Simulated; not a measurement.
# BH4+ (triplet): a spread of methods, bases and active spaces

What do other methods, bases and active spaces give for BH4+ (triplet) at this geometry, and how long do they take?

Method: the settings change from run to run; program: unnamed code, Gaussian basis.

## 1. The geometry

The geometry is a PBE0/def2-TZVP stationary point (not a proven minimum) of the parent state, kept for this charge and spin.

5 atoms, charge 1, spin multiplicity 3.

Atoms are counted from 1 here; the program's logs count them from 0.

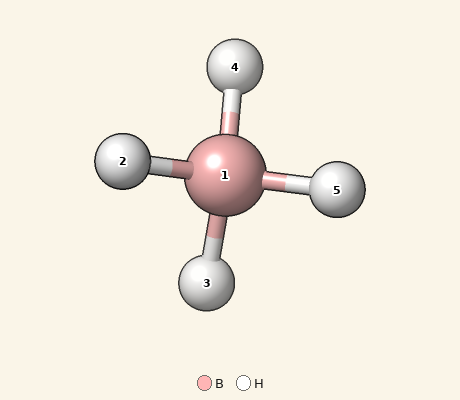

The structure; boron pink, hydrogen white; atoms are numbered from 1 in the order of the file.

## 2. CCSD(T) on ROHF/cc-pVDZ

in.yaml

```yaml
crystal:
  periodic: [false, false, false]
  atoms:
    - {symbol: B, position_ang: [0.000000, 0.000000, 0.000000]}
    - {symbol: H, position_ang: [0.414685, 0.812495, 0.810653]}
    - {symbol: H, position_ang: [-0.424327, -0.807694, 0.810461]}
    - {symbol: H, position_ang: [-0.412812, 0.808646, -0.815443]}
    - {symbol: H, position_ang: [0.422454, -0.813448, -0.805671]}
basis:
  gaussian: {orbitals: cc-pVDZ}
total_charge: 1
magnetization: {spin_polarized: false, initial_magnetization: 2}
correlation: {method: ccsd_t, electrons: all}
```

Started as:

```
dft run in.yaml --threads 1 --pin off --events-out ev --progress --plain --max-ram 2393MiB
```

The log of the run:

```text
Functional definition: HF
  name "HF"
  cite "Fock, Z. Phys. 61, 126 (1930) doi:10.1007/BF01340294"
  parent pbe
  exchange = exact_x
  correlation = 0
301 factors; integrals over basis functions are off by at most 8.8e-4 eV
mean field evaluation 1: about -718.4274 eV, gradient 1.2e1 eV
mean field evaluation 2: about -718.4277 eV, gradient 1.2e1 eV
mean field evaluation 4: about -719.2519 eV, gradient 1.0e0 eV
mean field evaluation 8: about -719.2735 eV, gradient 1.8e-5 eV
mean field evaluation 16: about -719.2734 eV, gradient 3.8e-2 eV
mean field evaluation 32: about -719.2065 eV, gradient 1.9e0 eV
mean field -719.27352771 eV, -26.4328146021 hartree, gradient 2.6e-6 eV, S^2 2.000000; 5 other end points of the search recorded, 0 dependent functions left out
mean field evaluation 64: about -718.9092 eV, gradient 5.3e0 eV
reference -719.27352771 eV, -26.4328146021 hartree; 5, 3 occupied and 29, 31 virtual orbitals, 301 factors
second order -2.29964702 eV of doubles, -0.10647574 eV of singles
cycle   1  -2.85996231 eV  change   -4.5e-1 eV  update   5.4e-2
cycle   2  -3.05939024 eV  change   -2.0e-1 eV  update   2.6e-2
cycle   3  -3.07825493 eV  change   -1.9e-2 eV  update   1.0e-2
cycle   4  -3.07989257 eV  change   -1.6e-3 eV  update   2.3e-3
cycle   5  -3.07954990 eV  change    3.4e-4 eV  update   5.5e-4
cycle   6  -3.07954964 eV  change    2.6e-7 eV  update   1.5e-4
cycle   7  -3.07961770 eV  change   -6.8e-5 eV  update   5.0e-5
cycle   8  -3.07960068 eV  change    1.7e-5 eV  update   1.6e-5
cycle   9  -3.07960275 eV  change   -2.1e-6 eV  update   5.0e-6
perturbative correction -0.06173891 eV, -0.0022688632 hartree
Total energy: -722.41486937 eV, -26.5482567790 hartree
```

It took 0.9 s on 1 thread of Intel Xeon Platinum 8259CL at 2.50GHz, shared host.

From the report: correlation -3.1413 eV; T1 0.029; largest double amplitude 0.06.

## 3. HF/def2-SVPD

in.yaml, as its differences from that of step 2:

```diff
@@ -9,5 +9,8 @@
 basis:
-  gaussian: {orbitals: cc-pVDZ}
+  gaussian: {orbitals: def2-SVPD}
 total_charge: 1
 magnetization: {spin_polarized: false, initial_magnetization: 2}
-correlation: {method: ccsd_t, electrons: all}
+hamiltonian: {xc: hf}
+accuracy: high
+scf: {lower_state_search: light}
+output: {forces: true, orbitals: {seedname: orbitals}}
```

Launched as before.

The log of the run (excerpt; [...] marks lines left out):

```text
Functional definition: HF
  name "HF"
  cite "Fock, Z. Phys. 61, 126 (1930) doi:10.1007/BF01340294"
  parent pbe
[...]
1071 factors; integrals over basis functions are off by at most 3.1e-9 eV
[...]
mean field -718.72554625 eV, -26.4126766549 hartree, gradient 2.4e-8 eV, S^2 2.000000; 3 other end points of the search recorded, 0 dependent functions left out
[...]
reference -718.72554625 eV, -26.4126766549 hartree; 5, 3 occupied and 47, 49 virtual orbitals, 1071 factors
Total energy: -718.72554625 eV, -26.4126766549 hartree
Atom 0 at     0.000000     0.000000     0.000000 Å, force    -4.572148     0.005202    -0.027210 eV/Å
Atom 1 at     0.414685     0.812495     0.810653 Å, force     2.230594     2.045198     2.048966 eV/Å
Atom 2 at    -0.424327    -0.807694     0.810461 Å, force     0.047351     0.232256    -0.233411 eV/Å
Atom 3 at    -0.412812     0.808646    -0.815443 Å, force     0.044041    -0.232360     0.233955 eV/Å
Atom 4 at     0.422454    -0.813448    -0.805671 Å, force     2.250163    -2.050297    -2.022300 eV/Å
Dipole moment:     0.219590    -0.000250     0.001307 e Å
```

Wall time 1.1 s (1 thread of Intel Xeon Platinum 8259CL at 2.50GHz, shared host).

## 4. FCI/STO-3G

in.yaml, as its differences from that of step 3:

```diff
@@ -9,8 +9,6 @@
 basis:
-  gaussian: {orbitals: def2-SVPD}
+  gaussian: {orbitals: STO-3G}
 total_charge: 1
 magnetization: {spin_polarized: false, initial_magnetization: 2}
-hamiltonian: {xc: hf}
+correlation: {method: fci, electrons: outside_noble_gas}
 accuracy: high
-scf: {lower_state_search: light}
-output: {forces: true, orbitals: {seedname: orbitals}}
```

Same command.

The log of the run:

```text
Functional definition: HF
  name "HF"
  cite "Fock, Z. Phys. 61, 126 (1930) doi:10.1007/BF01340294"
  parent pbe
  exchange = exact_x
  correlation = 0
125 factors; integrals over basis functions are off by at most 2.9e-8 eV
mean field evaluation 1: about -710.0225 eV, gradient 8.6e0 eV
mean field evaluation 2: about -710.0331 eV, gradient 8.5e0 eV
mean field evaluation 4: about -710.4515 eV, gradient 3.9e-1 eV
mean field evaluation 8: about -710.4547 eV, gradient 2.4e-7 eV
mean field evaluation 16: about -710.4547 eV, gradient 1.1e-5 eV
mean field evaluation 32: about -710.4623 eV, gradient 1.7e-3 eV
mean field -710.45473204 eV, -26.1087298389 hartree, gradient 2.8e-8 eV, S^2 2.000000; 5 other end points of the search recorded, 0 dependent functions left out
1 core orbitals not correlated: weight in the atoms' cores, before any rotation towards them, 1.000 or more for the frozen orbitals, at most 0.000 for the correlated occupied ones
reference -710.45473204 eV, -26.1087298389 hartree; 4, 2 occupied and 4, 6 virtual orbitals, 125 factors
state -711.95628061 eV, -26.1639107312 hartree
Total energy: -711.95628061 eV, -26.1639107312 hartree
```

It took 0.27 s on 1 thread of Intel Xeon Platinum 8259CL at 2.50GHz, shared host.

From the report: 784 determinants, symmetry B2.

## 5. CCSDT/6-31G

in.yaml, as its differences from that of step 4:

```diff
@@ -9,6 +9,8 @@
 basis:
-  gaussian: {orbitals: STO-3G}
+  gaussian: {orbitals: 6-31G}
 total_charge: 1
-magnetization: {spin_polarized: false, initial_magnetization: 2}
-correlation: {method: fci, electrons: outside_noble_gas}
-accuracy: high
+magnetization: {spin_polarized: true, initial_magnetization: 2}
+hamiltonian: {xc: {name: PBE0}, pseudopotentials: {relativity: none}}
+correlation: {method: ccsdt, electrons: outside_noble_gas, diis_vectors: 12}
+scf: {lower_state_search: light}
+output: {forces: true}
```

The command is unchanged.

The log of the run (excerpt; [...] marks lines left out):

```text
Functional definition: PBE0
  name "PBE0"
  cite "Adamo & Barone, J. Chem. Phys. 110, 6158 (1999) doi:10.1063/1.478522"
  cite "Perdew, Burke & Ernzerhof, Phys. Rev. Lett. 77, 3865 (1996) doi:10.1103/PhysRevLett.77.3865"
  parent pbe
[...]
394 factors; integrals over basis functions are off by at most 6.2e-8 eV
[...]
mean field -723.74693311 eV, -26.5972092184 hartree, gradient 2.6e-6 eV, S^2 2.004417; 5 other end points of the search recorded, 0 dependent functions left out
1 core orbitals not correlated: weight in the atoms' cores, before any rotation towards them, 1.000 or more for the frozen orbitals, at most 0.000 for the correlated occupied ones
reference -718.41068918 eV, -26.4011058713 hartree; 4, 2 occupied and 12, 14 virtual orbitals, 394 factors
second order -1.56905404 eV of doubles, -0.05757809 eV of singles
cycle   1  -2.01037293 eV  change   -3.8e-1 eV  update   5.1e-2
[...]
cycle   2  -2.23743512 eV  change    4.8e-9 eV  update   6.4e-8
[...]
WARN: the results are in doubt because the forces break the atoms' symmetry
Total energy: -720.64812431 eV, -26.4833300955 hartree
Atom 0 at     0.000000     0.000000     0.000000 Å, force     0.004743    -0.000005     0.000028 eV/Å
Atom 1 at     0.414685     0.812495     0.810653 Å, force     1.076039    -0.437297     2.119510 eV/Å
Atom 2 at    -0.424327    -0.807694     0.810461 Å, force    -1.103544     0.448013     2.105726 eV/Å
Atom 3 at    -0.412812     0.808646    -0.815443 Å, force    -1.079420    -0.445529    -2.118717 eV/Å
Atom 4 at     0.422454    -0.813448    -0.805671 Å, force     1.102182     0.434819    -2.106547 eV/Å
Dipole moment:    -0.000186     0.000000    -0.000001 e Å
In doubt: the forces break the atoms' symmetry
```

It took 5 s on 1 thread of Intel Xeon Platinum 8259CL at 2.50GHz, shared host.

From the report: ⟨S²⟩ of the determinant 2.004 (pure triplet: 2.00); correlation -2.2374 eV; T1 0.012; largest double amplitude 0.07. The orbitals are Kohn-Sham ones, so correlation energy and T1 don't compare with those on Hartree-Fock orbitals. The program marks this result as in doubt; its last lines say why.

## 6. CCSD/cc-pVDZ

in.yaml

```yaml
crystal:
  periodic: [false, false, false]
  atoms:
    - {symbol: B, position_ang: [0.000000, 0.000000, 0.000000]}
    - {symbol: H, position_ang: [0.414685, 0.812495, 0.810653]}
    - {symbol: H, position_ang: [-0.424327, -0.807694, 0.810461]}
    - {symbol: H, position_ang: [-0.412812, 0.808646, -0.815443]}
    - {symbol: H, position_ang: [0.422454, -0.813448, -0.805671]}
basis:
  gaussian: {orbitals: cc-pVDZ}
total_charge: 1
magnetization: {spin_polarized: false, initial_magnetization: 2}
hamiltonian: {xc: {name: B3LYP}}
correlation: {method: ccsd, electrons: all}
```

Launched as before.

The log of the run (excerpt; [...] marks lines left out):

```text
Functional definition: B3LYP
  name "B3LYP"
  cite "Stephens, Devlin, Chabalowski & Frisch, J. Phys. Chem. 98, 11623 (1994) doi:10.1021/j100096a001"
  cite "Becke, Phys. Rev. A 38, 3098 (1988) doi:10.1103/PhysRevA.38.3098"
  cite "Lee, Yang & Parr, Phys. Rev. B 37, 785 (1988) doi:10.1103/PhysRevB.37.785"
  cite "Vosko, Wilk & Nusair, Can. J. Phys. 58, 1200 (1980) doi:10.1139/p80-159"
[...]
301 factors; integrals over basis functions are off by at most 8.8e-4 eV
[...]
mean field -725.42373418 eV, -26.6588305211 hartree, gradient 1.5e-6 eV, S^2 2.000000; 7 other end points of the search recorded, 0 dependent functions left out
reference -718.87271936 eV, -26.4180851669 hartree; 5, 3 occupied and 29, 31 virtual orbitals, 301 factors
second order -2.60772653 eV of doubles, -0.21779980 eV of singles
cycle   1  -3.30066487 eV  change   -4.7e-1 eV  update   4.8e-2
[...]
cycle   9  -3.47058454 eV  change   -6.4e-6 eV  update   4.3e-6
Total energy: -722.34330389 eV, -26.5456267962 hartree
```

Run time: 3.4 s. Hardware: 1 thread of Intel Xeon Platinum 8259CL at 2.50GHz, shared host.

From the report: correlation -3.4706 eV; T1 0.020; largest double amplitude 0.06. The orbitals are Kohn-Sham ones, so correlation energy and T1 don't compare with those on Hartree-Fock orbitals.

## 7. CASSCF(4,3)/STO-3G

in.yaml, as its differences from that of step 6:

```diff
@@ -9,6 +9,6 @@
 basis:
-  gaussian: {orbitals: cc-pVDZ}
+  gaussian: {orbitals: STO-3G}
 total_charge: 1
 magnetization: {spin_polarized: false, initial_magnetization: 2}
-hamiltonian: {xc: {name: B3LYP}}
-correlation: {method: ccsd, electrons: all}
+correlation: {active_space: {window: {electrons: 4, orbitals: 3}}}
+output: {forces: true}
```

The command is unchanged.

The log of the run (excerpt; [...] marks lines left out):

```text
Functional definition: HF
  name "HF"
  cite "Fock, Z. Phys. 61, 126 (1930) doi:10.1007/BF01340294"
  parent pbe
[...]
114 factors; integrals over basis functions are off by at most 1.2e-5 eV
[...]
mean field -710.45471543 eV, -26.1087292286 hartree, gradient 7.1e-6 eV, S^2 2.000000; 5 other end points of the search recorded, 0 dependent functions left out
reference -710.45471543 eV, -26.1087292286 hartree; 5, 3 occupied and 4, 6 virtual orbitals, 114 factors
state -710.45471543 eV, -26.1087292286 hartree
[...]
Total energy: -710.45471543 eV, -26.1087292286 hartree
Atom 0 at     0.000000     0.000000     0.000000 Å, force    -5.249784     0.005973    -0.031242 eV/Å
Atom 1 at     0.414685     0.812495     0.810653 Å, force     2.532687     2.039892     2.045830 eV/Å
Atom 2 at    -0.424327    -0.807694     0.810461 Å, force     0.086662     0.591950    -0.595056 eV/Å
Atom 3 at    -0.412812     0.808646    -0.815443 Å, force     0.078227    -0.592138     0.596038 eV/Å
Atom 4 at     0.422454    -0.813448    -0.805671 Å, force     2.552208    -2.045678    -2.015569 eV/Å
Dipole moment:     0.221445    -0.000252     0.001318 e Å
```

Run time: 0.12 s. Hardware: 1 thread of Intel Xeon Platinum 8259CL at 2.50GHz, shared host.

From the report: 9 determinants; active occupations 2.00, 1.00, 1.00. With so small a space the active step adds no correlation: the energy is the mean field's.

## 8. BCCD on UHF/6-31G

in.yaml, as its differences from that of step 7:

```diff
@@ -9,6 +9,6 @@
 basis:
-  gaussian: {orbitals: STO-3G}
+  gaussian: {orbitals: 6-31G}
 total_charge: 1
-magnetization: {spin_polarized: false, initial_magnetization: 2}
-correlation: {active_space: {window: {electrons: 4, orbitals: 3}}}
+magnetization: {spin_polarized: true, initial_magnetization: 2}
+correlation: {method: bccd, electrons: outside_noble_gas}
 output: {forces: true}
```

The command is unchanged.

The log of the run (excerpt; [...] marks lines left out):

```text
Functional definition: HF
  name "HF"
  cite "Fock, Z. Phys. 61, 126 (1930) doi:10.1007/BF01340294"
  parent pbe
[...]
254 factors; integrals over basis functions are off by at most 2.5e-4 eV
[...]
mean field -718.77614466 eV, -26.4145361121 hartree, gradient 3.7e-6 eV, S^2 2.016449; 5 other end points of the search recorded, 0 dependent functions left out
1 core orbitals not correlated: weight in the atoms' cores, before any rotation towards them, 1.000 or more for the frozen orbitals, at most 0.000 for the correlated occupied ones
reference -718.77614466 eV, -26.4145361121 hartree; 4, 2 occupied and 12, 14 virtual orbitals, 254 factors
second order -1.33172925 eV of doubles, -0.00000000 eV of singles
cycle   1  -1.66787422 eV  change   -3.4e-1 eV  update   4.6e-2
[...]
cycle  11  -1.84686994 eV  change   -4.4e-8 eV  update   2.3e-7
[...]
Total energy: -720.62301460 eV, -26.4824073305 hartree
Atom 0 at     0.000000     0.000000     0.000000 Å, force    -4.204310     0.004784    -0.025020 eV/Å
Atom 1 at     0.414685     0.812495     0.810653 Å, force     2.129496     1.629277     1.634775 eV/Å
Atom 2 at    -0.424327    -0.807694     0.810461 Å, force    -0.035302    -0.023062     0.023029 eV/Å
Atom 3 at    -0.412812     0.808646    -0.815443 Å, force    -0.034973     0.023142    -0.023448 eV/Å
Atom 4 at     0.422454    -0.813448    -0.805671 Å, force     2.145089    -1.634141    -1.609337 eV/Å
Dipole moment:     0.165267    -0.000188     0.000984 e Å
```

It took 0.51 s on 1 thread of Intel Xeon Platinum 8259CL at 2.50GHz, shared host.

From the report: ⟨S²⟩ of the determinant 2.016 (pure triplet: 2.00); correlation -1.8469 eV; largest double amplitude 0.07.

## 9. NEVPT4(SD)(6,7)/STO-3G

in.yaml, as its differences from that of step 8:

```diff
@@ -9,6 +9,6 @@
 basis:
-  gaussian: {orbitals: 6-31G}
+  gaussian: {orbitals: STO-3G}
 total_charge: 1
-magnetization: {spin_polarized: true, initial_magnetization: 2}
-correlation: {method: bccd, electrons: outside_noble_gas}
-output: {forces: true}
+magnetization: {spin_polarized: false, initial_magnetization: 2}
+correlation: {method: fic_nevpt4_sd, electrons: all, active_space: {window: {electrons: 6, orbitals: 7}}}
+accuracy: high
```

Launched as before.

The log of the run (excerpt; [...] marks lines left out):

```text
Functional definition: HF
  name "HF"
  cite "Fock, Z. Phys. 61, 126 (1930) doi:10.1007/BF01340294"
  parent pbe
[...]
125 factors; integrals over basis functions are off by at most 2.9e-8 eV
[...]
mean field -710.45473204 eV, -26.1087298389 hartree, gradient 2.8e-8 eV, S^2 2.000000; 5 other end points of the search recorded, 0 dependent functions left out
reference -710.45473204 eV, -26.1087298389 hartree; 5, 3 occupied and 4, 6 virtual orbitals, 125 factors
state -711.75515610 eV, -26.1565195416 hartree
state -711.75515610 eV, -26.1565195416 hartree; corrected -711.96257340 eV, -26.1641419867 hartree
state -711.75515434 eV, -26.1565194769 hartree
state -711.75515434 eV, -26.1565194769 hartree; corrected -711.96257167 eV, -26.1641419234 hartree
state -711.75515610 eV, -26.1565195416 hartree; corrected -711.96257340 eV, -26.1641419867 hartree
Total energy: -711.96257340 eV, -26.1641419867 hartree
```

It took 3.2 s on 1 thread of Intel Xeon Platinum 8259CL at 2.50GHz, shared host.

From the report: 304 determinants; active occupations 1.97, 1.97, 1.00, 1.00, 0.03, 0.02, 0.01.

## 10. BCCD(T) on UHF/cc-pVDZ

in.yaml, as its differences from that of step 9:

```diff
@@ -9,6 +9,6 @@
 basis:
-  gaussian: {orbitals: STO-3G}
+  gaussian: {orbitals: cc-pVDZ}
 total_charge: 1
-magnetization: {spin_polarized: false, initial_magnetization: 2}
-correlation: {method: fic_nevpt4_sd, electrons: all, active_space: {window: {electrons: 6, orbitals: 7}}}
-accuracy: high
+magnetization: {spin_polarized: true, initial_magnetization: 2}
+correlation: {method: bccd_t, electrons: all, diis_vectors: 4}
+scf: {lower_state_search: off}
```

Same command.

The log of the run (excerpt; [...] marks lines left out):

```text
Functional definition: HF
  name "HF"
  cite "Fock, Z. Phys. 61, 126 (1930) doi:10.1007/BF01340294"
  parent pbe
[...]
301 factors; integrals over basis functions are off by at most 8.8e-4 eV
[...]
mean field -719.45787083 eV, -26.4395890870 hartree, gradient 2.0e-6 eV, S^2 2.020543; 0 other end points of the search recorded, 0 dependent functions left out
reference -719.45787083 eV, -26.4395890870 hartree; 5, 3 occupied and 29, 31 virtual orbitals, 301 factors
second order -2.22985940 eV of doubles, -0.00000000 eV of singles
cycle   1  -2.68858276 eV  change   -4.6e-1 eV  update   5.2e-2
[...]
cycle  10  -2.89334540 eV  change    6.5e-6 eV  update   2.4e-6
perturbative correction -0.06321315 eV, -0.0023230406 hartree
Total energy: -722.41442938 eV, -26.5482406098 hartree
Checks for a lower state left out: stability, starts, cluster_reference, orbital_swaps, neighbouring_geometries, increment
```

Wall time 0.9 s (1 thread of Intel Xeon Platinum 8259CL at 2.50GHz, shared host).

From the report: ⟨S²⟩ of the determinant 2.021 (pure triplet: 2.00); correlation -2.9566 eV; largest double amplitude 0.06.

## 11. The runs in one table

 † marks a result that the program doubts.

| level | correlated | functions | energy (eV) | time |
| --- | --- | --- | --- | --- |
| CCSD(T) on ROHF/cc-pVDZ | all | 34 | -722.4149 | 0.9 s |
| HF/def2-SVPD |  | 52 | -718.7255 | 1.1 s |
| FCI/STO-3G | outside noble gas | 9 | -711.9563 | 0.27 s |
| CCSDT/6-31G (on PBE0 orbitals) † | outside noble gas | 17 | -720.6481 | 5 s |
| CCSD/cc-pVDZ (on B3LYP orbitals) | all | 34 | -722.3433 | 3.4 s |
| CASSCF(4,3)/STO-3G |  | 9 | -710.4547 | 0.12 s |
| BCCD on UHF/6-31G | outside noble gas | 17 | -720.6230 | 0.51 s |
| NEVPT4(SD)(6,7)/STO-3G | all | 9 | -711.9626 | 3.2 s |
| BCCD(T) on UHF/cc-pVDZ | all | 34 | -722.4144 | 0.9 s |

## 12. Summary of results

| quantity | value |
| --- | --- |
| runs | 9 |
| quickest | CASSCF(4,3)/STO-3G, 0.12 s |
| slowest | CCSDT/6-31G (on PBE0 orbitals) †, 5 s |

Total energies in different bases, with other cores or another treatment of relativity can't be set against each other. CCSDT/6-31G (on PBE0 orbitals) † took 42 times as long as CASSCF(4,3)/STO-3G; the jobs differ in more than the method.
